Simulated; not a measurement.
# CaO (Fm-3m): Mg_i (void), q = +2, part 2 of 2

Wanted: the geometry of Mg_i (void) at charge +2 in CaO (Fm-3m), and the states that it brings. We take a cell of 54 host atoms with 1 Mg put in.

Plane-wave PAW DFT, r2SCAN; relaxation and single points of a defect supercell at fixed charge in a uniform background.

So far: The structure; Relaxation, r2SCAN.

## Step 3: Single point on the relaxed structure

Level of this step: plane-wave PAW DFT, r2SCAN; single point of a charged defect supercell on the structure relaxed with r2SCAN; PAW set soft_1.

The relaxed structure is kept and the sampling changed to a 2×2×2 shifted mesh. This run also reports how far each state near the gap is spread.

The sampling is now a 2×2×2 shifted mesh.

Input file qp2.point/input.yaml:

```yaml
crystal:
  checkpoint: "../qp2.relax.run"
  host: checkpoint
total_charge: 2
basis:
  ecutwfc: 500
  xc_grid: 2
hamiltonian:
  xc: r2scan
  pseudopotentials: { kind: paw, paw: { folder: soft_1 } }
kpoints:
  mp_grid: { grid: [2, 2, 2], shift: [0.5, 0.5, 0.5] }
scf:
  occupations: { method: fermi_dirac, width: 0.01 }
  max_iter: 80
output:
  forces: true
  eigenvalues: true
  charged_corrections:
    epsilon: 3.85
    static_epsilon: 16.67
    defect_position: [0.083333, 0.75, 0.75]
  eigenstates: { localisation: true }
  populations: true
checkpoint:
  read: "../qp2.relax.run"
  write: "../qp2.point.run"
  compress: false
  write_wavefunctions: false
  write_every: 100000
```

Launch:

```sh
$ dft run input.yaml --threads 4 --pin off --max-ram 15073MiB --backend cpu --events-out ev --progress --plain --runs-dir out
```

Numbers of over 12 decimals in the logs are rounded to 6 here.

The program printed:

```text
[...]
crystal.checkpoint: the structure is that of <dir>, a `relax` run, at its step 5: its result, under r2scan at a charge of 2 e; 55 atoms read, 0 with a starting moment; crystal.structure_sha256 for this input is
[...]
Crystal: 55 atoms, lattice volume = 744.345 Å³
Basis set: ecut = 500 eV, 18883 PW (Γ), exchange–correlation on 150×150×150 points (8 copies of the dense FFT grid, shifted against one another)
Bands: 275, of which v1, the nominal top of the filled ones, is band 220 counted from 1 (219 counted from 0)
Symmetry: 1 space group operations
[...]
k-points: 4 of 8 (time reversal used)
[...]
SCF iter   6: F=-66584.309410 eV  HF=-66584.309410 eV  |F-HF|=3.62e-9  |Δ(HF+E_count)|=   4.32e-9  Δρ=1.56e-6  dr2=1.34e-8  dr2_τ=2.13e-9  ethr=2.27e-11  ⟨swp⟩=19.0  Hψ=6211  notcnv=0
SCF 1 converged in 6 iterations: F = -66584.309410 eV  dr2 = 1.34e-8
[...]
SCF converged after 6 iterations
Free energy (F): -66584.309410 eV
[...]
Internal energy: -66584.309410 eV  (E = F + TS)
E sigma→0 (E₀):  -66584.309410 eV
Fermi energy:    9.812373 eV
[...]
--- Forces (eV/Å), atoms counted from 1 ---
  atom   1  Ca    -0.00222409     0.00001379    -0.00000266
  atom   2  O      0.00352784    -0.00170679    -0.00123085
  [... 2 atoms left out ...]
  atom   5  Ca    -0.01768920     0.01707919    -0.01295694
  [... 6 atoms left out ...]
  atom  12  O     -0.00548531    -0.00023994    -0.00518740
  atom  13  Ca    -0.01909270    -0.01731309     0.01710088
  [... 2 atoms left out ...]
  atom  16  O     -0.00545459    -0.00604250    -0.00106009
  atom  17  Ca     0.01569398     0.02344324     0.02113386
  atom  18  O      0.00222026     0.00268882     0.00257977
  [... 12 atoms left out ...]
  atom  31  Ca     0.00126512    -0.00161101    -0.00071695
  [... 3 atoms left out ...]
  atom  35  Ca     0.01700141    -0.01652652    -0.01986840
  [... 18 atoms left out ...]
  atom  54  O      0.00145350    -0.00650130    -0.00681366
  atom  55  Mg     0.00701024    -0.00417056     0.00391746
  max |Σ_I F_I| component: 2.62e-2 eV/Å
--- Charged-cell corrections in eV (Makov–Payne, q = +2.000 e, ε = 3.850 of the electrons, 16.670 with the ions) ---
[...]
E_corr1          = +2.383980  (monopole, q²α_M/2εL)
  F Makov-Payne    = n/a  (the rows are of the electrons' constant alone; dft place-levels tells what screens the charge)
[...]
--- Band table (eV) ---
[...]
[... further k-points left out ...]
--- Löwdin populations: 55 sites ---
  site symbol       q [e]
     0     Ca      8.3315
     1      O      7.3589
  [... 2 atoms left out ...]
     4     Ca      8.3143
  [... 6 atoms left out ...]
    11      O      7.3713
    12     Ca      8.3142
  [... 2 atoms left out ...]
    15      O      7.3712
    16     Ca      8.3142
    17      O      7.3712
  [... 12 atoms left out ...]
    30     Ca      8.3315
  [... 3 atoms left out ...]
    34     Ca      8.3142
  [... 18 atoms left out ...]
    53      O      7.3712
    54     Mg      8.4417
  spilling = 0.017962 (of n_electrons = 440.000000)
```

It took 1.7 min on 4 threads of Arm Neoverse V1, shared host; peak memory 4.8 GiB.

In the SCF lines HF is the Harris–Foulkes energy and dr2 the Hartree energy of the density residual, in eV; the loop may stop once dr2 is under the threshold and the program's other checks hold. Hψ counts applications of the Hamiltonian.

Under r2SCAN at a 2×2×2 shifted mesh the largest force component on this structure is 0.02 eV/Å.

From eigenstates.tsv, first k-point; energies on the run's zero. The participation number counts the atoms that a state is spread over, of 55; bands count from 0.

```
spin  band  energy (eV)  occupation  participation  largest share on  share
both   214        7.234        2.00           20.2                O6   0.10
both   215        7.280        2.00           17.9               O22   0.12
both   216        7.280        2.00           17.9               O38   0.14
both   217        7.387        2.00           16.5               O46   0.14
both   218        7.519        2.00           20.1               O46   0.11
both   219        7.519        2.00           20.1               O46   0.11
both   220       12.319        0.00           44.5              Ca35   0.04
both   221       12.319        0.00           44.5               Ca5   0.04
both   222       12.376        0.00           43.4              Ca17   0.04
both   223       12.778        0.00           42.9              Ca35   0.05
both   224       12.778        0.00           42.9               Ca5   0.05
```

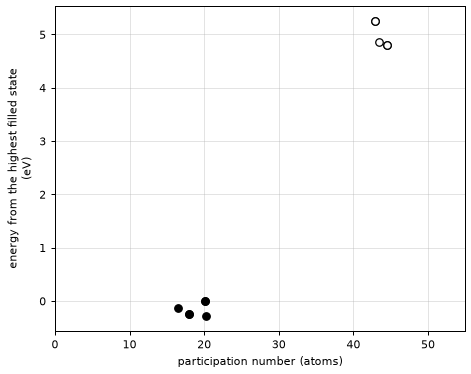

States next to the filling edge at the first k-point: energy against spread. Filled marks are occupied, open marks empty.

Under r2SCAN at the first k-point of a 2×2×2 shifted mesh, the highest filled state is spread over 20 of 55 atoms, and the lowest empty one, 4.80 eV above it, is spread over 45 of 55 atoms.

Löwdin populations of the atoms near the centre, and their excess over far atoms of the same element, which can also hold differences between inequivalent host sites (the log counts sites from 0):

```
atom  distance from the centre (Å)  electrons  excess
Mg55                          0.00      8.442       -
 O18                          1.93      7.371   0.011
 O16                          1.93      7.371   0.011
 O54                          1.93      7.371   0.011
 O12                          1.93      7.371   0.011
 Ca5                          2.44      8.314  -0.017
Ca35                          2.44      8.314  -0.017
Ca13                          2.44      8.314  -0.017
```

From the caveats of place-levels on the r2SCAN run of this state at a 2×2×2 shifted mesh, each cut to its opening words:

- charge +2: how wide its charge is, is not read beside other atoms or cores, and a band state would take no correction
- charge +2: its alignment with the host at atomic sites is doubtful: the mean over the far sites moves by -0.0658 eV from their farther parts to their nearer, more than [...]
- charge +2: its displacements don't fall off away from the defect: farther atoms stand 0.013 Å off the host's places

## Step 4: Summary of results

| Item | Value |
| --- | --- |
| charge | +2 |
| total moment | none, the run has no spin polarisation |
| energy gained in the first finished relaxation of this state as set up | 6.52 eV, from the start as set up |
| largest displacement from the places given at the start | 0.37 Å |
| neighbours of Mg55 | O 1.93, O 1.93, O 1.93, O 1.93, Ca 2.44, Ca 2.44, Ca 2.44, Ca 2.44 Å |
| highest filled state at the first k-point | spread over 20 of 55 atoms |
| lowest empty state at the first k-point | 4.80 eV above it, spread over 45 of 55 atoms |

**Reading.** At charge +2 the cell relaxes by 6.52 eV from its start (a figure that depends in part on that start) in its first finished relaxation; after the last one (r2SCAN) atoms stand up to 0.37 Å from the places given at the start; at the first k-point the highest filled state is spread over 20 of 55 atoms and the lowest empty one lies 4.80 eV above it. place-levels (r2SCAN) holds charge +2 at 0 μB, and puts (+2/+1) at 4.07 eV above the valence top, with a gap of 4.20 eV. The energy fell by 6.525 eV from the randomly displaced start; against the sites as typed, Ca35 ends farthest off, by 0.37 Å, once the mean shift is taken out. Against a neutral run at the same places, place-levels reads the difference in charge as wide (3.50 Å where it is widest against the cell, wide from 1.44 Å); the carrier so read can be that of either run. Keep in mind: r2SCAN makes the gap too small and tends to spread out bound carriers.

[Logs are printed without paths, hosts, clocks, repeated set-up lines and the standing remarks that a program may print on its own settings, such as how far it seeks lower states.]

[Hosts, paths, dates, database ids (printed as entryN), source tags and the programs' standing remarks are cut or masked in the printed files.]

[A defect's name tells the site on which it was built; relaxed atoms can leave that site.]

[For some hosts the program warned that the k-mesh of the response run may be too coarse for force constants and the static dielectric constant; such warnings are not shown here.]
